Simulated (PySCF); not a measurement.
# C3H7NO2: NMR shifts at several levels of theory

Aim: compute the NMR shifts of C3H7NO2 (`CCC[N+](=O)[O-]`) at several levels, and see how far they spread and what each costs.

Programs: PySCF 2.14.0, with density-fitted response routines of our own. Each step states its level of theory. These are calculated values for one molecule in the gas phase, unless marked as measured. Atoms are numbered from 0 throughout.

**Experimental background.**

From Pretsch, Buehlmann, Badertscher, Structure Determination of Organic Compounds, 4th ed. (2009), for a solution: 13C shift of C2 against TMS 77.4 ppm; 13C shift of C1 against TMS 21.2 ppm; 13C shift of C0 against TMS 10.8 ppm; 1H shift of H11, H12 against TMS 4.28 ppm; 1H shift of H9, H10 against TMS 2.01 ppm; 1H shift of H6, H7, H8 against TMS 1.03 ppm.

How close the calculation comes is told below.

### Step 1. Starting geometry

13 atoms, charge 0, multiplicity 1; geometry from: GFN2-xTB. The atoms were then displaced at random by about 0.01 Å, so the start is not that level's minimum.

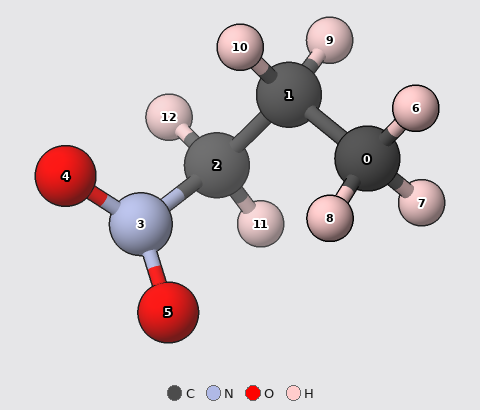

As it starts; carbon dark grey, nitrogen light blue, oxygen red, hydrogen pink, atoms numbered.

### Step 2. Geometry optimisation at PBE0-D3(BJ)/def2-SVP

The job: settings as JSON, then the geometry in Å.

```
{"job": {"xc": "PBE0", "basis": "def2-SVP", "d3": "d3bj", "grid": 1, "shake": 0.01, "kind": "geom"}, "charge": 0, "multiplicity": 1}
C     -1.418140     0.436510     0.189920
C     -0.508480    -0.737150     0.052610
C      0.796780    -0.360090    -0.638470
N      1.638490     0.476900     0.289400
O      2.248220    -0.107970     1.124120
O      1.524770     1.677590     0.166270
H     -2.324920     0.175070     0.730710
H     -1.718740     0.830430    -0.801000
H     -0.962180     1.284570     0.739790
H     -0.986510    -1.515230    -0.527040
H     -0.288780    -1.152110     1.048300
H      0.635220     0.219990    -1.529860
H      1.370060    -1.245400    -0.855070
```

The run is started by

```console
$ OMP_NUM_THREADS=1 python probes_run.py task.json out
```

One launch serves the whole session: the jobs run in the order shown.

Standard output:

```text
step   0  E = -323.04848621  max force = 0.032442
step   1  E = -323.05202192  max force = 0.008297
step   2  E = -323.05219392  max force = 0.005182
step   3  E = -323.05226328  max force = 0.003171
step   4  E = -323.05231451  max force = 0.004841
step   5  E = -323.05238163  max force = 0.002522
step   6  E = -323.05244224  max force = 0.001721
step   7  E = -323.05251013  max force = 0.000429
step   8  E = -323.05253868  max force = 0.000668
step   9  E = -323.05258744  max force = 0.002434
step  10  E = -323.05253324  max force = 0.005192
step  11  E = -323.05270825  max force = 0.003990
step  12  E = -323.05281954  max force = 0.002229
step  13  E = -323.05292999  max force = 0.000631
step  14  E = -323.05294982  max force = 0.000821
step  15  E = -323.05297551  max force = 0.000556
step  16  E = -323.05298230  max force = 0.000258
optimisation converged
```

Run time: 81 s. Hardware: 1 thread of Arm Neoverse V1, shared host; peak memory 0.52 GiB.

Step by step: (the energy doesn't fall at every step)

```
step  energy from step 0 (eV)  largest force component (eV/Å)
   0                   0.0000                          1.6682
   1                  -0.0962                          0.4266
   2                  -0.1009                          0.2665
   3                  -0.1028                          0.1631
   4                  -0.1042                          0.2489
   5                  -0.1060                          0.1297
   6                  -0.1076                          0.0885
   7                  -0.1095                          0.0221
   8                  -0.1103                          0.0343
   9                  -0.1116                          0.1252
  10                  -0.1101                          0.2670
  11                  -0.1149                          0.2052
  12                  -0.1179                          0.1146
  13                  -0.1209                          0.0324
  14                  -0.1215                          0.0422
  15                  -0.1222                          0.0286
  16                  -0.1223                          0.0133
```

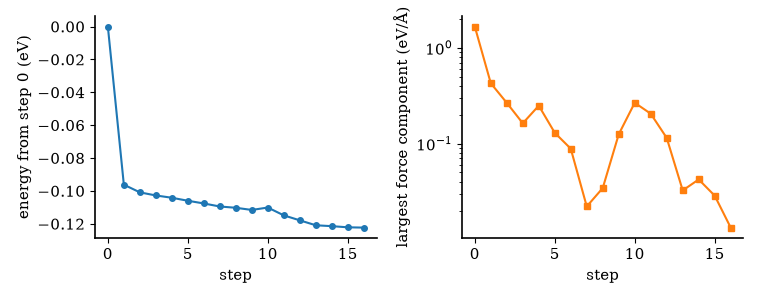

Energy and force, step by step.

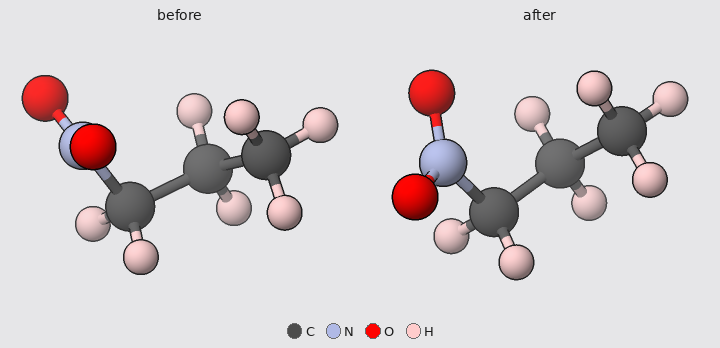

Before and after, at one scale.

Close pairs (by a distance rule), those that changed most:

| bond | before (Å) | after (Å) | change (Å) |
| --- | --- | --- | --- |
| C0–C1 | 1.491 | 1.520 | +0.029 |
| C2–H12 | 1.077 | 1.101 | +0.024 |
| C2–H11 | 1.076 | 1.098 | +0.022 |
| N3–O4 | 1.188 | 1.209 | +0.021 |
| C1–H9 | 1.082 | 1.103 | +0.021 |
| C1–C2 | 1.524 | 1.512 | -0.012 |
| C0–H6 | 1.088 | 1.100 | +0.012 |
| C0–H8 | 1.109 | 1.101 | -0.008 |

The next job starts from the end point, and lists it.

| at the end point | value |
| --- | --- |
| point group (found at 0.08 Å tolerance) | C1 |
| rotational constants (GHz, main isotopes) | 6.651, 2.427, 2.276 |
| dipole moment (D) | 3.56 |

### Step 3. Shielding tensors: KT2/pcSseg-1

The job: settings as JSON, then the geometry in Å.

```
{"job": {"kind": "nmr", "xc": "KT2", "basis": "pcSseg-1", "pop": false}, "charge": 0, "multiplicity": 1}
C     -1.392705     0.283732     0.560593
C     -0.421603    -0.790801     0.099060
C      0.691813    -0.267158    -0.779513
N      1.597939     0.688079    -0.056261
O      1.792097     0.491221     1.120868
O      2.098052     1.567601    -0.715434
H     -2.211458    -0.154137     1.149626
H     -1.841774     0.816774    -0.292548
H     -0.887968     1.024804     1.198781
H     -0.951667    -1.564176    -0.481052
H      0.028775    -1.297856     0.965591
H      0.336044     0.283268    -1.659903
H      1.359642    -1.073278    -1.120137
```

Level: GIAO KT2/pcSseg-1 NMR shielding, non-relativistic, gas phase.

Standard output:

```text
coarse grid: 10832 points
cycle   1  E = -328.3411848100  dE =  9.819e-01  |g| = 1.236e+00  |ddm| = 3.175e+00
cycle   2  E = -327.4113670754  dE =  9.298e-01  |g| = 2.607e+00  |ddm| = 2.506e+00
cycle   3  E = -328.6144815458  dE = -1.203e+00  |g| = 2.065e-01  |ddm| = 1.853e+00
cycle   4  E = -328.6180935609  dE = -3.612e-03  |g| = 1.761e-01  |ddm| = 2.841e-01
cycle   5  E = -328.6211963015  dE = -3.103e-03  |g| = 1.386e-01  |ddm| = 1.899e-01
cycle   6  E = -328.6250532607  dE = -3.857e-03  |g| = 1.942e-02  |ddm| = 1.031e-01
cycle   7  E = -328.6251320771  dE = -7.882e-05  |g| = 4.046e-03  |ddm| = 1.844e-02
cycle   8  E = -328.6251357263  dE = -3.649e-06  |g| = 6.725e-04  |ddm| = 4.913e-03
final grid: 104640 points
cycle   9  E = -328.6951580414  dE = -2.560e-04  |g| = 1.491e-02  |ddm| = 4.701e-02
cycle  10  E = -328.6951177125  dE =  4.033e-05  |g| = 1.921e-02  |ddm| = 2.721e-02
cycle  11  E = -328.6952033087  dE = -8.560e-05  |g| = 4.602e-03  |ddm| = 1.680e-02
cycle  12  E = -328.6952068261  dE = -3.517e-06  |g| = 1.201e-03  |ddm| = 3.299e-03
cycle  13  E = -328.6952069505  dE = -1.243e-07  |g| = 9.325e-04  |ddm| = 1.350e-03
cycle  14  E = -328.6952071169  dE = -1.664e-07  |g| = 2.313e-04  |ddm| = 7.434e-04
cycle  15  E = -328.6952071275  dE = -1.064e-08  |g| = 4.245e-05  |ddm| = 1.886e-04
cycle  16  E = -328.6952071280  dE = -4.754e-10  |g| = 7.316e-06  |ddm| = 5.337e-05
converged SCF energy = -328.6952071280

GIAO shielding tensors (ppm)
atom      isotropic    diamagn.    paramagn.     s11        s22        s33       span
  0 C      170.502     248.096     -77.594    155.687    169.258    186.562     30.875
  1 C      159.744     248.741     -88.996    153.074    158.176    167.983     14.908
  2 C      107.715     250.787    -143.072     68.017    101.207    153.921     85.905
  3 N     -111.861     312.131    -423.992   -231.110   -150.503     46.031    277.141
  4 O     -268.410     400.304    -668.714   -614.019   -376.194    184.983    799.002
  5 O     -304.748     397.570    -702.318   -644.747   -384.094    114.598    759.345
  6 H       30.051      28.338       1.712     25.759     27.466     36.927     11.168
  7 H       30.515      29.813       0.702     26.652     28.318     36.574      9.921
  8 H       30.040      30.227      -0.187     25.795     29.386     34.939      9.144
  9 H       29.791      29.785       0.006     25.384     28.216     35.774     10.390
 10 H       28.903      30.284      -1.381     25.445     26.754     34.512      9.068
 11 H       27.379      30.881      -3.502     24.258     27.621     30.260      6.002
 12 H       26.947      28.978      -2.031     24.157     26.309     30.374      6.217
```

Wall time 17 s (1 thread of Arm Neoverse V1, shared host); peak memory 0.7 GiB.

Shifts follow as δ = σ(reference) − σ, with reference shieldings (ppm) from runs at the same level and on the same kind of geometry: 1H TMS 31.18, 13C TMS 183.2, 15N NH3 264.3, 17O H2O 330.7. The references are single molecules in the gas phase, so shifts against H2O, NH3, PH3, H3PO4 or CFCl3 are not on the usual liquid scales and can be off by tens of ppm. Atoms listed in one row are averaged.

| atoms | environment | σ (ppm) | δ (ppm) | measured |
| --- | --- | --- | --- | --- |
| C2 | sp3 CH2 bonded to N | 107.7 | 75.5 | 77.4 |
| C1 | sp3 CH2 | 159.7 | 23.5 | 21.2 |
| C0 | methyl carbon | 170.5 | 12.7 | 10.8 |
| H11, H12 | hydrogen on an sp3 CH2 bonded to N | 27.16 | 4.02 | 4.28 |
| H9, H10 | hydrogen on an sp3 CH2 | 29.35 | 1.83 | 2.01 |
| H6, H7, H8 | hydrogen on a methyl carbon | 30.20 | 0.98 | 1.03 |
| N3 | nitro nitrogen | -111.9 | 376.2 | – |
| O4, O5 | oxygen bonded to N | -286.6 | 617.2 | – |

Measured data from: solution, not stated per compound (mostly CDCl3 or CCl4); Pretsch, Buehlmann, Badertscher, Structure Determination of Organic Compounds, 4th ed. (2009), against TMS.

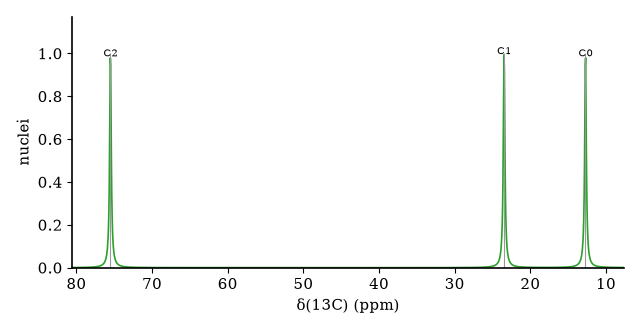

13C lines at the computed shifts, without couplings. Lines are broadened to a width of 0.25 ppm (Lorentzian).

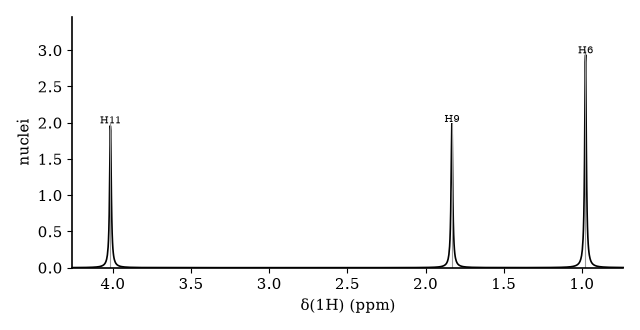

1H lines at the computed shifts, without couplings. Lines are broadened to a width of 0.01 ppm (Lorentzian).

### Step 4. Nuclear shieldings: KT3/pcSseg-1

Same as in step 3 but for these lines:

```diff
@@ -1,2 +1,2 @@
-{"job": {"kind": "nmr", "xc": "KT2", "basis": "pcSseg-1", "pop": false}, "charge": 0, "multiplicity": 1}
+{"job": {"kind": "nmr", "xc": "KT3", "basis": "pcSseg-1", "pop": false}, "charge": 0, "multiplicity": 1}
 C     -1.392705     0.283732     0.560593
```

Level: GIAO KT3/pcSseg-1 NMR shielding, non-relativistic, gas phase.

Standard output:

```text
coarse grid: 10832 points
cycle   1  E = -327.9459907563  dE =  9.581e-01  |g| = 1.238e+00  |ddm| = 3.185e+00
cycle   2  E = -327.0271425771  dE =  9.188e-01  |g| = 2.596e+00  |ddm| = 2.464e+00
cycle   3  E = -328.2193132300  dE = -1.192e+00  |g| = 2.122e-01  |ddm| = 1.817e+00
cycle   4  E = -328.2222916417  dE = -2.978e-03  |g| = 1.939e-01  |ddm| = 3.066e-01
cycle   5  E = -328.2257783352  dE = -3.487e-03  |g| = 1.535e-01  |ddm| = 2.077e-01
cycle   6  E = -328.2305826465  dE = -4.804e-03  |g| = 1.853e-02  |ddm| = 1.113e-01
cycle   7  E = -328.2306553445  dE = -7.270e-05  |g| = 3.770e-03  |ddm| = 1.767e-02
cycle   8  E = -328.2306585686  dE = -3.224e-06  |g| = 6.397e-04  |ddm| = 4.589e-03
final grid: 104640 points
cycle   9  E = -328.2939716669  dE = -2.363e-04  |g| = 1.727e-02  |ddm| = 5.186e-02
cycle  10  E = -328.2938748181  dE =  9.685e-05  |g| = 2.896e-02  |ddm| = 3.368e-02
cycle  11  E = -328.2940138265  dE = -1.390e-04  |g| = 6.552e-03  |ddm| = 2.203e-02
cycle  12  E = -328.2940218703  dE = -8.044e-06  |g| = 1.428e-03  |ddm| = 4.509e-03
cycle  13  E = -328.2940221277  dE = -2.574e-07  |g| = 9.264e-04  |ddm| = 1.537e-03
cycle  14  E = -328.2940223021  dE = -1.744e-07  |g| = 1.414e-04  |ddm| = 7.379e-04
cycle  15  E = -328.2940223069  dE = -4.842e-09  |g| = 3.860e-05  |ddm| = 1.504e-04
cycle  16  E = -328.2940223073  dE = -3.461e-10  |g| = 6.873e-06  |ddm| = 3.553e-05
converged SCF energy = -328.2940223073

GIAO shielding tensors (ppm)
atom      isotropic    diamagn.    paramagn.     s11        s22        s33       span
  0 C      168.805     247.140     -78.335    154.636    167.087    184.692     30.056
  1 C      158.336     247.924     -89.588    151.780    156.546    166.682     14.902
  2 C      108.300     249.727    -141.426     69.829    101.960    153.112     83.283
  3 N     -108.439     311.843    -420.282   -226.915   -145.986     47.584    274.498
  4 O     -270.846     400.259    -671.105   -619.447   -380.448    187.359    806.806
  5 O     -304.085     397.431    -701.516   -646.482   -386.736    120.963    767.446
  6 H       30.195      28.429       1.766     26.037     27.676     36.871     10.834
  7 H       30.631      29.927       0.704     26.852     28.504     36.539      9.687
  8 H       30.181      30.337      -0.155     26.062     29.522     34.960      8.899
  9 H       29.929      29.849       0.080     25.626     28.409     35.752     10.126
 10 H       29.026      30.365      -1.339     25.651     26.922     34.505      8.854
 11 H       27.547      30.911      -3.364     24.512     27.714     30.416      5.903
 12 H       27.152      28.989      -1.838     24.426     26.518     30.512      6.086
```

It took 17 s on 1 thread of Arm Neoverse V1, shared host; peak memory 0.7 GiB.

Key values: δ C2 74.0, C1 24.0, C0 13.5, N3 370.4, H11 3.97, H9 1.84 ppm (means over like atoms).

### Step 5. NMR shieldings: B97-D/pcSseg-1

Same as in step 4 but for these lines:

```diff
@@ -1,2 +1,2 @@
-{"job": {"kind": "nmr", "xc": "KT3", "basis": "pcSseg-1", "pop": false}, "charge": 0, "multiplicity": 1}
+{"job": {"kind": "nmr", "xc": "B97-D", "basis": "pcSseg-1", "pop": false}, "charge": 0, "multiplicity": 1}
 C     -1.392705     0.283732     0.560593
```

Method: GIAO B97-D/pcSseg-1 NMR shielding, non-relativistic, gas phase.

Standard output:

```text
coarse grid: 10832 points
cycle   1  E = -323.0521412340  dE =  9.413e-01  |g| = 1.253e+00  |ddm| = 3.198e+00
cycle   2  E = -322.0705444064  dE =  9.816e-01  |g| = 2.694e+00  |ddm| = 2.405e+00
cycle   3  E = -323.3296160857  dE = -1.259e+00  |g| = 2.133e-01  |ddm| = 1.758e+00
cycle   4  E = -323.3316325721  dE = -2.016e-03  |g| = 2.039e-01  |ddm| = 2.967e-01
cycle   5  E = -323.3356511971  dE = -4.019e-03  |g| = 1.579e-01  |ddm| = 2.103e-01
cycle   6  E = -323.3406505441  dE = -4.999e-03  |g| = 1.879e-02  |ddm| = 1.114e-01
cycle   7  E = -323.3407239359  dE = -7.339e-05  |g| = 3.873e-03  |ddm| = 1.737e-02
cycle   8  E = -323.3407271795  dE = -3.244e-06  |g| = 6.567e-04  |ddm| = 4.379e-03
final grid: 104640 points
cycle   9  E = -323.4086007335  dE = -9.585e-05  |g| = 1.109e-02  |ddm| = 3.338e-02
cycle  10  E = -323.4085363060  dE =  6.443e-05  |g| = 2.110e-02  |ddm| = 2.000e-02
cycle  11  E = -323.4086236332  dE = -8.733e-05  |g| = 4.252e-03  |ddm| = 1.360e-02
cycle  12  E = -323.4086264704  dE = -2.837e-06  |g| = 1.174e-03  |ddm| = 3.081e-03
cycle  13  E = -323.4086266548  dE = -1.844e-07  |g| = 6.964e-04  |ddm| = 1.147e-03
cycle  14  E = -323.4086267516  dE = -9.682e-08  |g| = 1.234e-04  |ddm| = 5.285e-04
cycle  15  E = -323.4086267549  dE = -3.265e-09  |g| = 2.489e-05  |ddm| = 1.185e-04
cycle  16  E = -323.4086267550  dE = -1.641e-10  |g| = 4.358e-06  |ddm| = 3.190e-05
converged SCF energy = -323.4086267550

GIAO shielding tensors (ppm)
atom      isotropic    diamagn.    paramagn.     s11        s22        s33       span
  0 C      165.769     246.850     -81.081    151.579    164.314    181.414     29.835
  1 C      155.290     247.567     -92.277    148.793    153.578    163.499     14.705
  2 C      102.719     249.378    -146.660     62.926     95.565    149.665     86.740
  3 N     -120.446     311.672    -432.118   -237.570   -165.940     42.172    279.743
  4 O     -291.150     399.965    -691.115   -663.626   -400.762    190.939    854.566
  5 O     -324.825     397.186    -722.011   -694.339   -406.008    125.871    820.210
  6 H       30.266      28.474       1.792     26.148     27.776     36.875     10.727
  7 H       30.694      29.958       0.736     26.935     28.606     36.540      9.605
  8 H       30.250      30.377      -0.127     26.183     29.627     34.940      8.757
  9 H       30.029      29.838       0.191     25.773     28.557     35.758      9.985
 10 H       29.097      30.347      -1.250     25.775     27.017     34.499      8.724
 11 H       27.546      30.881      -3.335     24.511     27.699     30.429      5.919
 12 H       27.190      28.969      -1.779     24.490     26.608     30.473      5.983
```

Run time: 17 s. Hardware: 1 thread of Arm Neoverse V1, shared host; peak memory 0.7 GiB.

Key values: δ C2 76.5, C1 23.9, C0 13.4, N3 381.3, H11 4.04, H9 1.85 ppm (means over like atoms).

### Step 6. NMR shieldings: B3LYP/pcSseg-1

Same as in step 5 but for these lines:

```diff
@@ -1,2 +1,2 @@
-{"job": {"kind": "nmr", "xc": "B97-D", "basis": "pcSseg-1", "pop": false}, "charge": 0, "multiplicity": 1}
+{"job": {"kind": "nmr", "xc": "B3LYP", "basis": "pcSseg-1", "pop": false}, "charge": 0, "multiplicity": 1}
 C     -1.392705     0.283732     0.560593
```

Method: GIAO B3LYP/pcSseg-1 NMR shielding, non-relativistic, gas phase.

Standard output:

```text
coarse grid: 10832 points
cycle   1  E = -323.2891950069  dE =  1.038e+00  |g| = 1.206e+00  |ddm| = 3.151e+00
cycle   2  E = -322.6863675567  dE =  6.028e-01  |g| = 2.293e+00  |ddm| = 1.858e+00
cycle   3  E = -323.5462595866  dE = -8.599e-01  |g| = 1.312e-01  |ddm| = 1.234e+00
cycle   4  E = -323.5483351502  dE = -2.076e-03  |g| = 9.269e-02  |ddm| = 1.555e-01
cycle   5  E = -323.5500073632  dE = -1.672e-03  |g| = 3.829e-02  |ddm| = 7.700e-02
cycle   6  E = -323.5502528094  dE = -2.454e-04  |g| = 1.223e-02  |ddm| = 2.987e-02
cycle   7  E = -323.5502810548  dE = -2.825e-05  |g| = 2.167e-03  |ddm| = 8.724e-03
cycle   8  E = -323.5502819302  dE = -8.753e-07  |g| = 3.906e-04  |ddm| = 2.003e-03
final grid: 104640 points
cycle   9  E = -323.6178486130  dE = -2.367e-05  |g| = 6.706e-03  |ddm| = 1.785e-02
cycle  10  E = -323.6178340272  dE =  1.459e-05  |g| = 1.107e-02  |ddm| = 1.120e-02
cycle  11  E = -323.6178575829  dE = -2.356e-05  |g| = 1.537e-03  |ddm| = 7.061e-03
cycle  12  E = -323.6178580016  dE = -4.188e-07  |g| = 4.227e-04  |ddm| = 1.029e-03
cycle  13  E = -323.6178580182  dE = -1.657e-08  |g| = 3.043e-04  |ddm| = 4.396e-04
cycle  14  E = -323.6178580357  dE = -1.747e-08  |g| = 2.699e-05  |ddm| = 2.009e-04
cycle  15  E = -323.6178580358  dE = -1.380e-10  |g| = 8.875e-06  |ddm| = 2.571e-05
converged SCF energy = -323.6178580358

GIAO shielding tensors (ppm)
atom      isotropic    diamagn.    paramagn.     s11        s22        s33       span
  0 C      166.425     246.314     -79.888    151.919    165.291    182.066     30.147
  1 C      156.156     246.843     -90.687    149.249    155.247    163.972     14.722
  2 C      100.701     248.653    -147.952     60.255     92.111    149.737     89.482
  3 N     -153.363     311.185    -464.548   -288.159   -218.015     46.086    334.245
  4 O     -322.213     400.291    -722.503   -714.830   -446.363    194.556    909.386
  5 O     -357.881     397.546    -755.427   -749.861   -453.914    130.134    879.995
  6 H       30.234      28.400       1.834     25.994     27.660     37.048     11.054
  7 H       30.679      29.805       0.873     26.781     28.548     36.707      9.927
  8 H       30.231      30.179       0.053     26.023     29.579     35.092      9.069
  9 H       30.061      29.784       0.277     25.722     28.492     35.970     10.248
 10 H       29.039      30.192      -1.152     25.620     26.902     34.597      8.977
 11 H       27.517      30.668      -3.150     24.470     27.542     30.540      6.070
 12 H       27.236      28.858      -1.622     24.531     26.530     30.647      6.116
```

It took 9.6 s on 1 thread of Arm Neoverse V1, shared host; peak memory 0.72 GiB.

In short: δ C2 78.5, C1 23.1, C0 12.8, N3 416.9, H11 4.01, H9 1.83 ppm (means over like atoms).

### Step 7. Nuclear shieldings: PBE0/pcSseg-1

Same as in step 6 but for these lines:

```diff
@@ -1,2 +1,2 @@
-{"job": {"kind": "nmr", "xc": "B3LYP", "basis": "pcSseg-1", "pop": false}, "charge": 0, "multiplicity": 1}
+{"job": {"kind": "nmr", "xc": "PBE0", "basis": "pcSseg-1", "pop": false}, "charge": 0, "multiplicity": 1}
 C     -1.392705     0.283732     0.560593
```

Level: GIAO PBE0/pcSseg-1 NMR shielding, non-relativistic, gas phase.

Standard output:

```text
coarse grid: 10832 points
cycle   1  E = -322.9579636417  dE =  1.054e+00  |g| = 1.144e+00  |ddm| = 3.137e+00
cycle   2  E = -322.4835775864  dE =  4.744e-01  |g| = 2.084e+00  |ddm| = 1.670e+00
cycle   3  E = -323.1924835339  dE = -7.089e-01  |g| = 1.054e-01  |ddm| = 1.090e+00
cycle   4  E = -323.1938896050  dE = -1.406e-03  |g| = 7.115e-02  |ddm| = 1.207e-01
cycle   5  E = -323.1949466455  dE = -1.057e-03  |g| = 2.350e-02  |ddm| = 5.788e-02
cycle   6  E = -323.1950315606  dE = -8.492e-05  |g| = 9.971e-03  |ddm| = 1.988e-02
cycle   7  E = -323.1950502168  dE = -1.866e-05  |g| = 1.598e-03  |ddm| = 6.912e-03
cycle   8  E = -323.1950507030  dE = -4.861e-07  |g| = 3.220e-04  |ddm| = 1.585e-03
final grid: 104640 points
cycle   9  E = -323.2511291410  dE = -1.605e-05  |g| = 1.287e-02  |ddm| = 2.232e-02
cycle  10  E = -323.2510769349  dE =  5.221e-05  |g| = 2.159e-02  |ddm| = 2.027e-02
cycle  11  E = -323.2511592171  dE = -8.228e-05  |g| = 1.898e-03  |ddm| = 1.243e-02
cycle  12  E = -323.2511599325  dE = -7.154e-07  |g| = 4.354e-04  |ddm| = 1.333e-03
cycle  13  E = -323.2511599489  dE = -1.638e-08  |g| = 3.247e-04  |ddm| = 4.644e-04
cycle  14  E = -323.2511599688  dE = -1.984e-08  |g| = 3.343e-05  |ddm| = 2.183e-04
cycle  15  E = -323.2511599690  dE = -2.295e-10  |g| = 9.764e-06  |ddm| = 3.154e-05
converged SCF energy = -323.2511599690

GIAO shielding tensors (ppm)
atom      isotropic    diamagn.    paramagn.     s11        s22        s33       span
  0 C      172.183     247.258     -75.075    158.185    171.303    187.062     28.877
  1 C      162.630     247.469     -84.839    155.854    161.878    170.157     14.303
  2 C      107.365     249.007    -141.643     67.978     97.950    156.166     88.188
  3 N     -145.868     311.113    -456.980   -280.112   -211.893     54.402    334.514
  4 O     -315.307     399.084    -714.391   -705.047   -440.190    199.317    904.365
  5 O     -349.702     396.576    -746.278   -739.181   -446.733    136.810    875.991
  6 H       30.139      28.348       1.791     25.689     27.422     37.304     11.615
  7 H       30.585      29.562       1.023     26.491     28.353     36.912     10.421
  8 H       30.141      29.848       0.293     25.734     29.403     35.286      9.551
  9 H       29.964      29.731       0.232     25.425     28.235     36.231     10.806
 10 H       28.939      29.994      -1.055     25.333     26.686     34.797      9.464
 11 H       27.402      30.357      -2.955     24.248     27.390     30.568      6.320
 12 H       27.134      28.738      -1.604     24.318     26.327     30.758      6.440
```

Run time: 9.4 s. Hardware: 1 thread of Arm Neoverse V1, shared host; peak memory 0.72 GiB.

This run: δ C2 77.0, C1 21.8, C0 12.2, N3 411.5, H11 4.00, H9 1.82 ppm (means over like atoms).

(Part 1 of 2 ends here.)
